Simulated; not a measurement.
# Energy cuts through the bands of monolayer Ta₂CS₂

A single sheet of Ta₂CS₂, cut from the crystal (space group R3̄m), with relaxed atoms (a = 3.288 Å in the plane). On the left, the states along lines of the zone; on the right, cuts at fixed wave vector, each scaled to its own maximum. Computed with LDA (a plane-wave cutoff of 420 eV and 12 × 12 × 1 k-points). Zero is the Fermi level.

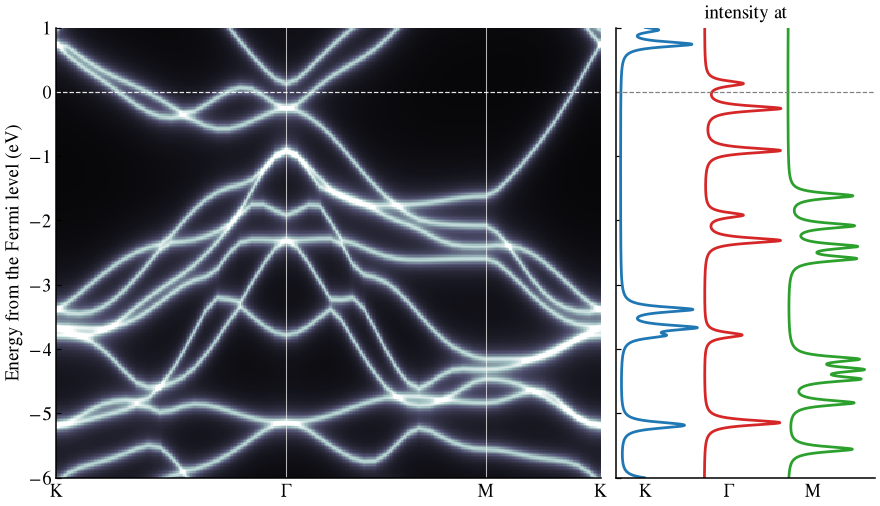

Bands cross the Fermi level on this path, so the sheet is a metal in this calculation. The curve at K has its uppermost filled peaks at −3.38, −3.67, −3.78 and −5.18 eV.

For this picture levels are drawn 100 meV wide (full width at half height), and joined by number between the computed points, so a crossing can look like a narrow gap; bright means much weight. The map holds no matrix elements and no lifetime beyond the drawn width, so a measured spectrum would differ in brightness. Photoemission itself sees only the part below zero. Whether Ta₂CS₂ takes this crystal structure at room conditions isn't tested here. The run has no spin–orbit coupling, which matters for Ta.

Cost of the run (SCF, states at listed k-points, fields at the nuclei and DOS, LDA, Ta2CS2, 5 atoms, k-mesh 12×12×1, cutoff 420 eV): 6.4 s of wall time on 4 threads of Arm Neoverse V2, shared host.
